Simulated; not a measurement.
**NdCuO2: density, localisation and related maps**

The calculation's input:

```
crystal:
  lattice:
    - [1.8171322317, 1.0491217831, 5.5836408197]
    - [-1.8171322317, 1.0491217831, 5.5836408197]
    - [0.0, -2.0982435662, 5.5836408197]
  atoms:
    - { symbol: Nd, position: [0.5, 0.5, 0.5], spin: 3.0 }
    - { symbol: Cu, position: [0.0, 0.0, 0.0], spin: 0.6 }
    - { symbol: O, position: [0.892, 0.892, 0.892] }
    - { symbol: O, position: [0.108, 0.108, 0.108] }
hamiltonian:
  xc: pbe
  pseudopotentials: { kind: paw }
magnetization:
  spin_polarized: true
kpoints:
  mp_grid: { grid: [8, 8, 8] }
scf:
  occupations: { method: fermi_dirac, width: 0.05 }
output:
  forces: true
  stress: true
  eigenvalues: true
  write_density: true
  write_potential: true
  elf: true
  volumetric_format: npy
```

Launched as:

```sh
dft run input.yaml --threads 2 --pin off --max-ram 5120MiB --backend cpu --events-out ev --progress --plain --runs-dir out
```

Below, planes, directions and counts refer to the conventional cell (a = 3.63 Å, b = 3.63 Å, c = 16.75 Å, α = 90.00°, β = 90.00°, γ = 120.00°).

Space group R-3m; computed pressure about 8 GPa in this cell; the SCF solution may not be the lowest one; no Hubbard U on the f states and no spin–orbit coupling; spin-polarised.

The calculation used Kohn-Sham DFT of a periodic cell, PBE, built-in PAW.

In a PAW calculation such maps are meaningful between the atoms, not at the nuclei.

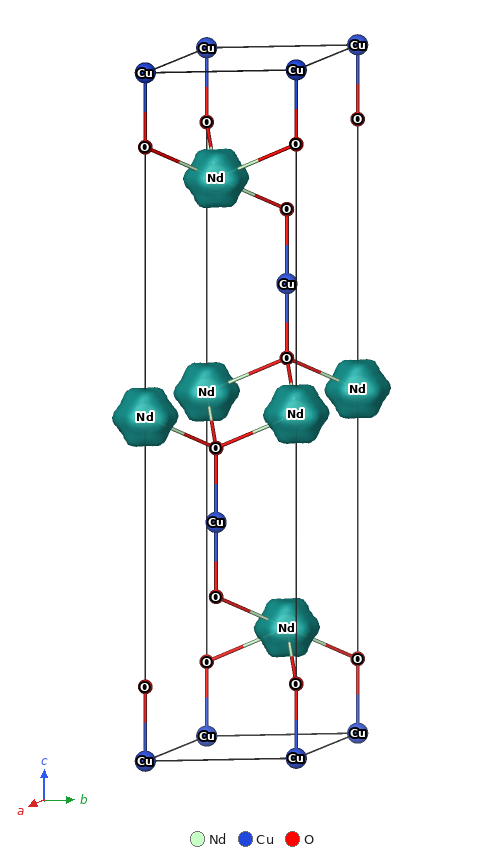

Figure 1. Isosurface of the magnetisation density (up minus down) at +0.5 e/Å³ (teal), seen slightly off an axis. Sticks mark near contacts.

**Where is the spin, and how is it ordered?**

The spin density sits on Nd: +2.9 μB (×3) in one cell of 12 atoms: parallel moments, as they must be, since the calculation's own cell holds one magnetic site. The cell of the calculation (4 atoms) carries 3.0 μB of net spin moment.

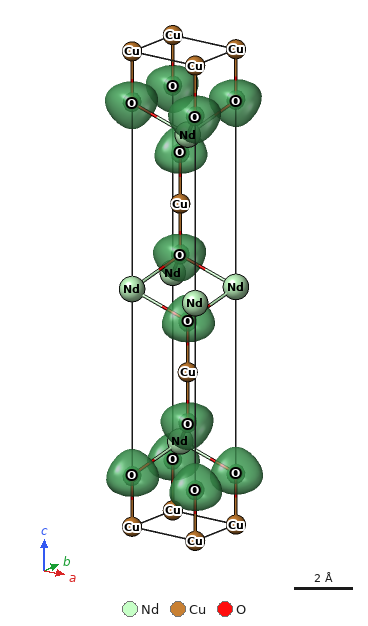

Figure 2. Isosurface of the electron localisation function at 0.65 (green), seen slightly off an axis. Core shells and regions of very low density are left out. Sticks mark near contacts.

**Describe the localisation domains.**

The surface consists of six regions wrapped around O (the valence shell of each), counted in one cell of 12 atoms. Any copies at cell faces, edges or corners count once.


Cu–O (1.81 Å): the ELF peaks at about 0.80 in the valence shell of O, 0.6 Å from its nucleus, and is about 0.25 at the midpoint: no localised pair shows between them. Nd–O (2.32 Å): the ELF peaks at about 0.85 in the valence shell of O, 0.6 Å from its nucleus, and drops to about 0.20 between the two atoms; no localised pair shows between them.

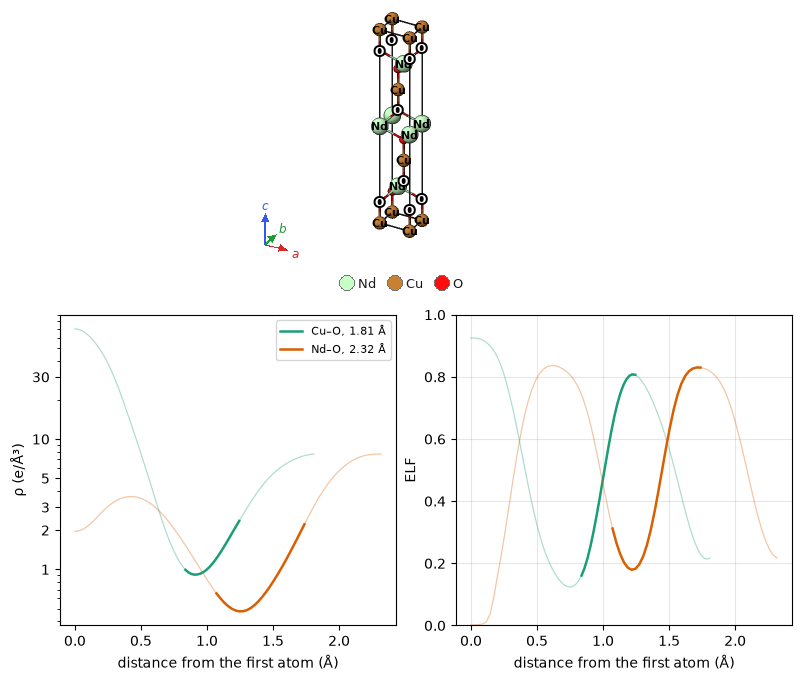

Figure 3. Valence charge density (pseudo) and ELF along straight lines between neighbouring atoms. Thin, pale parts lie inside the atomic spheres. The structure is drawn too.

**What can be read from the curves?**

Cu–O (1.81 Å): ρ is about 0.91 e/Å³ halfway; the ELF peaks at about 0.80 in the valence shell of O, 0.6 Å from its nucleus, and is about 0.25 at the midpoint; no localised pair shows between them.
Nd–O (2.32 Å): the density is about 0.52 e/Å³ at the midpoint; the ELF peaks at about 0.85 in the valence shell of O, 0.6 Å from its nucleus, and drops to about 0.20 between the two atoms: no shared electron pair shows on this line.

The PBE single point behind this (4 atoms in its input) needed 36 s on 2 threads of Intel Xeon Platinum 8581C (Emerald Rapids), with a peak memory of 1.1 GiB. The host was shared with other jobs. The program was a development build.
